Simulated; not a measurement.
# NaLaS₂: electron bands

NaLaS₂, tetragonal, space group P4/mmm (No. 123), with a = 4.105 Å and c = 5.564 Å. The bands below were taken from an LDA calculation by the program (a plane-wave cutoff of 420 eV and 10 × 10 × 6 k-points). Dots are the computed points. Zero is the top of the valence band.

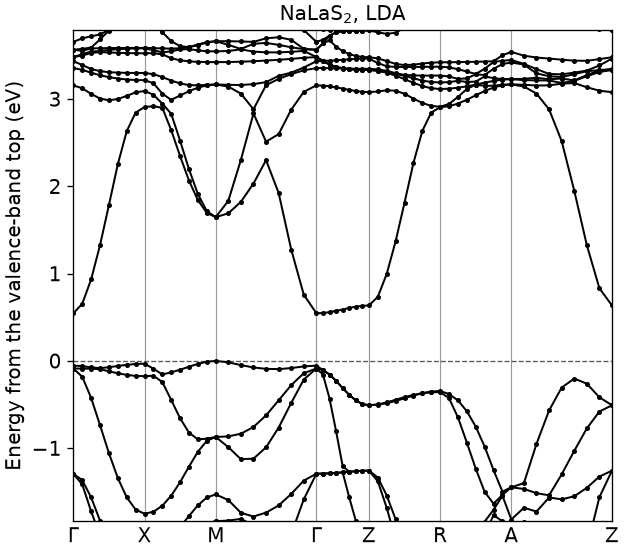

On the lines shown, the highest filled state is at M, the lowest empty one at Γ. The gap between them is 0.55 eV and indirect; the smallest vertical gap is 0.60 eV, at Γ. Gaps from LDA tend to fall short of measured ones, often by a third or more. Whether NaLaS₂ takes this structure at room conditions isn't tested here.

| point | highest filled (eV) | lowest empty (eV) | difference (eV) |
| --- | --- | --- | --- |
| Γ | −0.05 | 0.55 | 0.60 |
| X | −0.03 | 2.91 | 2.94 |
| M | 0.00 | 1.65 | 1.65 |
| Z | −0.51 | 0.64 | 1.14 |
| R | −0.34 | 2.91 | 3.25 |
| A | −1.45 | 3.17 | 4.62 |

Wall times of the underlying runs (LDA, NaLaS2, 4 atoms, k-mesh 10×10×6, cutoff 420 eV), all on 2 threads of Arm Neoverse V2, shared host:

| run | dense mesh | wall time |
| --- | --- | --- |
| cell relaxation | – | 15 s |
| SCF, dense-mesh levels and bands, from a saved state | 14×14×10 | 10 s |
